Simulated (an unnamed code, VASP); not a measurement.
**MgSe: VASP beside the unnamed code**

One calculation is typed for both programs; each brings its own data sets and cutoff. How far apart do they land?

Main program and level: unnamed code; plane waves, with VASP 6.6.1 beside it; relaxation of cell and atoms at PBE.

The database entry behind the starting cell differs from later determinations by our own check (0.1 to 0.3 % short, probably kX units), so it need not match the best structure at ambient conditions.

## Step 1: The starting structure

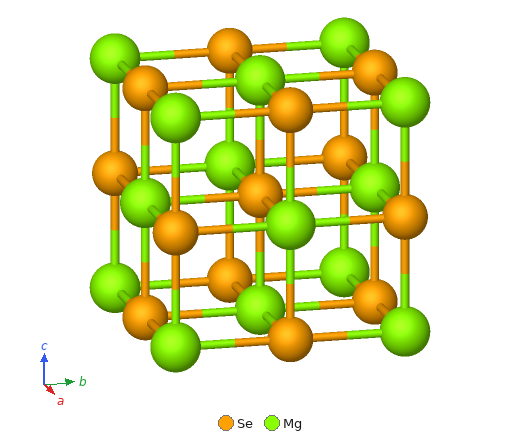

The cell as given, slightly off an axis (selenium orange, magnesium green). This picture shows the conventional cell, with its axes. Some periodic images of atoms are drawn too.

## Step 2: unnamed code: relaxation of cell and atoms, PBE

The unnamed code runs on its default PAW (the set named soft_2) files.

The relaxed volume is the usual yardstick between codes: its relative difference is about their pressure difference at one cell divided by the bulk modulus.

The input, input.yaml:

```yaml
crystal:
  lattice:
    - [0.0, 2.7524869036, 2.7524869036]
    - [2.7524869036, 0.0, 2.7524869036]
    - [2.7524869036, 2.7524869036, 0.0]
  atoms:
    - { symbol: Se, position: [0.5, 0.5, 0.5] }
    - { symbol: Mg, position: [0.0, 0.0, 0.0] }
hamiltonian:
  xc: pbe
  pseudopotentials: { kind: paw }
kpoints:
  mp_grid: { grid: [8, 8, 8] }
scf:
  occupations: { method: gaussian, width: 0.03 }
relax:
  f_tol: 0.01
  max_steps: 60
  cell: { stress_tol: 0.05 }
output:
  forces: true
  stress: true
```

Started as:

```sh
$ dft run input.yaml --threads 4 --pin off --max-ram 9216MiB --backend cpu --events-out ev --progress --plain --runs-dir out
```

Numbers of over 12 decimals in the logs are rounded to 6 here.

The program printed:

```text
Engine: dft, aarch64-unknown-linux-gnu
Pseudopotentials: kind: paw
Pseudopotential: Se, paw, valence charge 16, recommended cutoff 420 eV (normal), Se.paw
Pseudopotential: Mg, paw, valence charge 10, recommended cutoff 420 eV (normal), Mg.paw
Functional definition: PBE
  parameter kappa = 0.804
  parameter beta = 0.066725
  exchange = pbe_x(kappa = kappa, mu = beta*pi^2/3)
  correlation = pbe_c(beta = beta)
Crystal: 2 atoms, lattice volume = 41.707 Å³
Basis set: ecut = 420 eV, 869 PW (Γ), exchange–correlation on 54×54×54 points (8 copies of the dense FFT grid, shifted against one another)
Bands: 17, of which v1, the nominal top of the filled ones, is band 13 counted from 1 (12 counted from 0)
Symmetry: 48 space group operations
Space group: Fm-3m (ITA 225), of the structure as read, at distance tolerance 3.5e-5 Å
k-points: 29 of 512
Non-local potential: Se, projectors of the file, l = 0: 2, l = 1: 2, l = 2: 3, l = 3: 1
Non-local potential: Mg, projectors of the file, l = 0: 3, l = 1: 2, l = 2: 1
PAW form: soft (Blöchl's): semilocal exchange-correlation on the pseudo side does not see the compensation charge
PAW one-centre angular grid: Se, 590 points (default); XC on 64 Gauss nodes
PAW one-centre angular grid: Mg, 110 points (default); XC on 64 Gauss nodes
Initial density: superposition of atomic densities (neutral atoms: chi_scale 0, normalization atom), corrected by the library's trained network
Initial wavefunctions: pseudopotential atomic-orbital guess
Functional: x = pbe(κ = 0.804, μ = 0.219515), c = pbe(β = 0.066725)
SCF iter   1: F=—  HF=-7395.363601 eV  |F-HF|=—  |Δ(HF+E_count)|=         —  Δρ=7.21e-4  dr2=2.66e-4  ethr=1.77e-3  ⟨swp⟩=5.9  Hψ=2370  notcnv=0
preconditioner: auto → none  [insulator: Δε(μ)=1.754 eV  Ē_g=11.098 eV  σ=0.030 eV  W_gap=1.00  n_scr=14 (ndim 8)  ℏωp=16.3 eV  f_vac=0.000  D(μ)=0.00/eV (n_scr^D=0)  ε∞_Penn≈3.1]
SCF iter   2: F=—  HF=-7395.363334 eV  |F-HF|=—  |Δ(HF+E_count)|=   2.66e-4  Δρ=5.29e-4  dr2=1.87e-4  ethr=1.02e-6  ⟨swp⟩=2.9  Hψ=1132  notcnv=0
SCF iter   3: F=—  HF=-7395.363332 eV  |F-HF|=—  |Δ(HF+E_count)|=   2.52e-6  Δρ=3.35e-4  dr2=6.41e-5  ethr=7.18e-7  ⟨swp⟩=3.0  Hψ=814  notcnv=0
SCF iter   4: F=—  HF=-7395.363314 eV  |F-HF|=—  |Δ(HF+E_count)|=   1.75e-5  Δρ=9.86e-5  dr2=4.34e-6  ethr=2.47e-7  ⟨swp⟩=2.6  Hψ=767  notcnv=0
SCF iter   5: F=—  HF=-7395.363313 eV  |F-HF|=—  |Δ(HF+E_count)|=   1.03e-6  Δρ=1.93e-5  dr2=1.49e-7  ethr=1.67e-8  ⟨swp⟩=2.0  Hψ=591  notcnv=0
SCF iter   6: F=-7395.363313 eV  HF=-7395.363313 eV  |F-HF|=1.13e-8  |Δ(HF+E_count)|=   1.19e-8  Δρ=4.39e-6  dr2=1.23e-8  ethr=3.85e-10  ⟨swp⟩=4.0  Hψ=1595  notcnv=0
SCF 1 converged in 6 iterations: F = -7395.363313 eV  dr2 = 1.23e-8
  greatest PAW one-centre occupation: 1.000 electrons in one spin orbital (limit 2), on the Mg atom at site 1 (counted from 0), in its partial waves of l = 0
relax step   1: F+E_penalty+E_count = -7395.36331341 eV  Δ(F+E_penalty+E_count) = +0.000e0 eV  max|allowed force component| = 8.250e-30 eV/Å  Δτ_max = 0.0000 Å  P = +0.111 GPa  Ω = 41.707 Å³  (6 SCF iters, dr2 threshold 1.00e-7 eV, accepted)
[...]
relax step   2: F+E_penalty+E_count = -7395.36333365 eV  Δ(F+E_penalty+E_count) = -2.024e-5 eV  max|allowed force component| = 3.872e-29 eV/Å  Δτ_max = 0.0000 Å  P = -0.031 GPa  Ω = 41.804 Å³  energy of the carried Pulay correction = -4.036e-6 eV  (4 SCF iters, dr2 threshold 3.09e-8 eV, accepted)
[...]
relax step   3: F+E_penalty+E_count = -7395.36333629 eV  Δ(F+E_penalty+E_count) = -2.646e-6 eV  max|allowed force component| = 2.038e-29 eV/Å  Δτ_max = 0.0000 Å  P = -0.031 GPa  Ω = 41.804 Å³  stress off target by 3.14e-2 GPa  SCF on the basis re-selected at this cell (its energy is not comparable with the rows above)  (6 SCF iters)
basis re-selected at this cell: Δ(F+E_penalty+E_count) = -2.646e-6 eV, ΔP = -0.000 GPa vs the last step (what re-selecting the basis moved, of the pressure what is left beyond the Pulay correction that the steps carried, after the strain that the cell walked since its last selection, with what the two solves' SCF thresholds leave and, on support functions, any second-order correction that the steps lacked; it is no m [...]
SCF converged after 6 iterations
Free energy (F): -7395.363336 eV
Harris-Foulkes:  -7395.363336 eV  (|F-HF|=0.00e0)
Internal energy: -7395.363336 eV  (E = F + TS)
E sigma→0 (E₀):  -7395.363336 eV
Fermi energy:    8.244020 eV
--- Per-component energies (eV) ---
  E_band       = -710.529546
  E_kinetic    = 196.308693
  E_local      = -3867.641642  (includes V_loc(G=0)·N_el)
  E_nonlocal   = -501.425183
  E_hartree    = 1704.282050
  E_xc         = -134.473668
  E_vxc        = -137.312393  (∫ρ·V_xc dr)
  E_paw        = -2203.629890  (= ΣΔE_a)
  E_vpaw       = 190.977391  (= ΣTr[D̂ρ^β])
  E_aug_tail   = -0.000603  (compensation charges beyond the density's cutoff)
  E_ewald      = -2588.783094
  E_smearing   = -0.000000  (= −TS)
  E_closure    = 0.000000  (closes the sum)
  Σ components = -7395.363336   (vs F -7395.363336, Δ=0.00e0)
--- Forces (eV/Å), atoms counted from 1 ---
  atom   1  Se     0.00000000    -0.00000000    -0.00000000
  atom   2  Mg    -0.00000000     0.00000000    -0.00000000
  max |Σ_I F_I| component: 4.02e-29 eV/Å
--- Stress (GPa, compression-positive) ---
       -0.031351      -0.000000      -0.000000
       -0.000000      -0.031351      -0.000000
       -0.000000      -0.000000      -0.031351
  P = ⅓ Tr σ = -0.0314 GPa (-0.314 kbar)
--- Relaxed structure (2 steps of the walk, 2 accepted, 1 SCFs on fresh bases) ---
  F+E_penalty+E_count = -7395.36333629 eV   max|allowed force component| = 2.038e-29 eV/Å   (the final SCF, on the basis selected at the relaxed cell)
  cell:  # Å, volume = 41.8045 Å³
    - [0, 2.754636, 2.754636]
    - [2.754636, 0, 2.754636]
    - [2.754636, 2.754636, 0]
  atoms:
    - { symbol: Se, position: [0.500000, 0.500000, 0.500000] }
    - { symbol: Mg, position: [0, 0, 0] }
```

Wall time 2 s (4 threads of Arm Neoverse N1, shared host); peak memory 0.32 GiB; 6 s of CPU time.

## Step 3: VASP: relaxation of cell and atoms, PBE

The same cell, functional, mesh and smearing now go to VASP, with its own data sets and cutoff.

Lines of VASP's logs that name or quote its potential files are left out.

The input, INCAR:

```
SYSTEM = MgSe
PREC = Accurate
ENCUT = 450
EDIFF = 1E-06
NELM = 100
ISMEAR = 0
SIGMA = 0.03
LREAL = .FALSE.
ALGO = Normal
GGA = PE
NBANDS = 10
LORBIT = 11
LWAVE = .FALSE.
LCHARG = .FALSE.
KPAR = 4
IBRION = 2
NSW = 50
ISIF = 3
EDIFFG = -0.006
```

The input, POSCAR:

```
MgSe
1.0
    0.0000000000      2.7524869036      2.7524869036
    2.7524869036      0.0000000000      2.7524869036
    2.7524869036      2.7524869036      0.0000000000
Se Mg
1 1
Direct
    0.5000000000      0.5000000000      0.5000000000
    0.0000000000      0.0000000000      0.0000000000
```

The input, KPOINTS:

```
Automatic mesh
0
Gamma
8 8 8
0 0 0
```

The projector-augmented-wave data sets are Se and Mg (PBE family, release 64).

Started as:

```sh
$ mpirun -np 4 vasp_std
```

The program printed:

```text
[banner, memory and clock lines left out]
running    4 mpi-ranks, on    1 nodes
 distrk:  each k-point on    1 cores,    4 groups
 distr:  one band on    1 cores,    1 groups

 POSCAR found type information on POSCAR SeMg
 POSCAR found :  2 types and       2 ions
 LDA part: xc-table for (Slater+PW92), standard interpolation
 POSCAR, INCAR and KPOINTS ok, starting setup
 FFT: planning ... GRIDC
 FFT: planning ... GRID_SOFT
 FFT: planning ... GRID
 WAVECAR not read
 entering main loop
       N       E                     dE             d eps       ncg     rms          rms(c)
DAV:   1     0.231852381241E+02    0.23185E+02   -0.32956E+03   588   0.567E+02
DAV:   2    -0.636824322481E+01   -0.29553E+02   -0.28353E+02   760   0.971E+01
DAV:   3    -0.779488888004E+01   -0.14266E+01   -0.14252E+01   730   0.236E+01
DAV:   4    -0.780184465697E+01   -0.69558E-02   -0.69554E-02   672   0.191E+00
DAV:   5    -0.780188205887E+01   -0.37402E-04   -0.37402E-04   664   0.139E-01    0.294E+00
DAV:   6    -0.753443840726E+01    0.26744E+00   -0.49770E-01   620   0.281E+00    0.185E+00
DAV:   7    -0.749098779246E+01    0.43451E-01   -0.21748E-01   638   0.199E+00    0.933E-01
DAV:   8    -0.749040381930E+01    0.58397E-03   -0.10494E-02   630   0.586E-01    0.248E-01
DAV:   9    -0.749030271276E+01    0.10111E-03   -0.29250E-04   658   0.977E-02    0.127E-01
DAV:  10    -0.749031174816E+01   -0.90354E-05   -0.17732E-04   664   0.598E-02    0.267E-02
DAV:  11    -0.749030778459E+01    0.39636E-05   -0.22750E-05   614   0.207E-02    0.713E-03
DAV:  12    -0.749030804541E+01   -0.26083E-06   -0.81697E-07   406   0.552E-03
   1 F= -.74903080E+01 E0= -.74903080E+01  d E =-.749031E+01
 curvature:   0.00 expect dE= 0.000E+00 dE for cont linesearch  0.000E+00
 trial: gam= 0.00000 g(F)=  0.970E-63 g(S)=  0.264E-05 ort = 0.000E+00 (trialstep = 0.100E+01)
 search vector abs. value=  0.264E-05
 reached required accuracy - stopping structural energy minimisation
```

Parts of OUTCAR (step 3):

```text
ion  position               nearest neighbor table
   1  0.500  0.500  0.500-   2 2.75   2 2.75   2 2.75   2 2.75   2 2.75   2 2.75
   2  0.000  0.000  0.000-   1 2.75   1 2.75   1 2.75   1 2.75   1 2.75   1 2.75

  LATTYP: Found a face centered cubic cell.
 ALAT       =     5.5049738072

 Subroutine GETGRP returns: Found 48 space group operations
 (whereof 48 operations were pure point group operations)

The static configuration has the point symmetry O_h .

 Found     29 irreducible k-points:

   k-points           NKPTS =     29   k-points in BZ     NKDIM =     29   number of bands    NBANDS=     10

   dimension x,y,z NGX =    28 NGY =   28 NGZ =   28
   dimension x,y,z NGXF=    56 NGYF=   56 NGZF=   56

   ENCUT  =  450.0 eV  33.07 Ry    5.75 a.u.   6.73  6.73  6.73*2*pi/ulx,y,z

   NELECT =       8.0000    total number of electrons

 k-points in reciprocal lattice and weights: Automatic mesh
   0.00000000  0.00000000  0.00000000       0.002
   0.12500000  0.00000000  0.00000000       0.016
   0.25000000  0.00000000  0.00000000       0.016
   0.37500000  0.00000000  0.00000000       0.016
   0.50000000  0.00000000  0.00000000       0.008
   0.12500000  0.12500000  0.00000000       0.012
   0.25000000  0.12500000  0.00000000       0.047
   0.37500000  0.12500000  0.00000000       0.047
   0.50000000  0.12500000  0.00000000       0.047
[...]
-0.37500000  0.50000000  0.12500000       0.023
  -0.25000000  0.50000000  0.25000000       0.012

 average (electrostatic) potential at core
       1 -53.9201       2 -38.3110

 E-fermi :   3.1818

 k-point     1 :       0.0000    0.0000    0.0000
  band No.  band energies     occupation
      1      -9.8012      2.00000
      2       2.9822      2.00000
      3       2.9822      2.00000
      4       2.9822      2.00000
      5       5.3841      0.00000
      6      10.4035      0.00000
      7      10.4035      0.00000
      8      10.4035      0.00000
      9      12.8987      0.00000
    ...

 k-point     2 :       0.1250    0.0000    0.0000
  band No.  band energies     occupation
      1      -9.6752      2.00000
      2       1.7825      2.00000
      3       2.8875      2.00000
      4       2.8875      2.00000
      5       6.3607      0.00000
      6      10.0696      0.00000
      7      10.6108      0.00000
      8      10.6108      0.00000
      9      11.8771      0.00000
    ...

 k-point     3 :       0.2500    0.0000    0.0000
  band No.  band energies     occupation
      1      -9.3389      2.00000
      2       0.0442      2.00000
      3       2.6817      2.00000
      4       2.6817      2.00000
      5       7.0034      0.00000
      6      10.0097      0.00000
      7      10.0097      0.00000
      8      10.5955      0.00000
      9      12.5064      0.00000
    ...

  Total       -0.0060424     -0.0060424     -0.0060424      0.0000000      0.0000000     -0.0000000
  in kB       -0.2321210     -0.2321210     -0.2321210      0.0000000      0.0000000     -0.0000000
  external PRESSURE =      -0.2321210 kB  Pullay stress =       0.0000000 kB

  energy-cutoff  :      450.00
  volume of cell :       41.71
      direct lattice vectors                 reciprocal lattice vectors
     0.000000000  2.752486904  2.752486904    -0.181653907  0.181653907  0.181653907
     2.752486904  0.000000000  2.752486904     0.181653907 -0.181653907  0.181653907
     2.752486904  2.752486904  0.000000000     0.181653907  0.181653907 -0.181653907

 POSITION                                       TOTAL-FORCE (eV/Angst)
 -----------------------------------------------------------------------------------
      2.75249      2.75249      2.75249         0.000000      0.000000     -0.000000
      0.00000      0.00000      0.00000        -0.000000     -0.000000      0.000000
 -----------------------------------------------------------------------------------
    total drift:                                0.000000      0.000000      0.000000

  FREE ENERGIE OF THE ION-ELECTRON SYSTEM (eV)
  ---------------------------------------------------
  free  energy   TOTEN  =        -7.4903080454 eV

  energy  without entropy=       -7.4903080454  energy(sigma->0) =       -7.49030805

 reached required accuracy - stopping structural energy minimisation

 total charge
# of ion       s       p       d       tot
------------------------------------------
    1        1.435   2.490   0.011   3.936
    2        0.140   0.116   0.032   0.287
--------------------------------------------------
tot          1.574   2.606   0.043   4.223

[... 3 further parts left out ...]
```

CONTCAR:

```
MgSe
   1.00000000000000
     0.0000000000000000    2.7524869035999999    2.7524869035999999
     2.7524869035999999    0.0000000000000000    2.7524869035999999
     2.7524869035999999    2.7524869035999999    0.0000000000000000
  Se              Mg
     1     1
Direct
     0.5000000000000000    0.5000000000000000    0.5000000000000000
     0.0000000000000000    0.0000000000000000    0.0000000000000000
```

## Step 4: Comparison

Known differences besides the PAW data sets themselves: both relaxations stop at a tolerance, which leaves soft axes loose, and VASP keeps its plane-wave basis; the data sets hold 26 valence electrons in the unnamed code (default PAW (the set named soft_2) files) and 8 in VASP; the cutoff is 420 eV in the unnamed code and 450 eV in VASP; VASP leaves aspherical gradient terms in its spheres out (LASPH is not set), the unnamed code keeps them; the unnamed code adds a Pulay correction to the stress that steers its cell, VASP none. Total energies have different zeros and are not compared.

Compared:

| quantity | unnamed code | VASP | difference |
| --- | --- | --- | --- |
| volume (Å³) | 41.80 | 41.71 | +0.23 % |
| edge a after relaxation, in the typed setting (Å) | 3.896 | 3.893 | +0.08 % |

The walks stopped with -0.03 GPa left in the unnamed code and -0.02 GPa in VASP; each walk ends within a tolerance, so the volume difference is uncertain by about these residues over the bulk modulus, most in soft cells.

## Step 5: Summary of results

| Quantity | Value |
| --- | --- |
| difference in volume (relaxation of cell and atoms, PBE) | 0.23 % |

In words: The difference in volume is 0.23 % (relaxation of cell and atoms, PBE), within the 1.2 % picked in this series as the mark of a large difference, as far as the stopping tolerances let one tell. Differences of this kind measure data sets and numerical settings, not the functional's error against experiment.

[Lines on the potential files, build, host, timing and source positions are cut from VASP's logs without a mark.]

[Logs are printed without paths, hosts, clocks, repeated set-up lines and the standing remarks that a program may print on its own settings, such as how far it seeks lower states.]

[Hosts, paths, dates, database ids (printed as entryN), source tags and the programs' standing remarks are cut or masked in the printed files.]
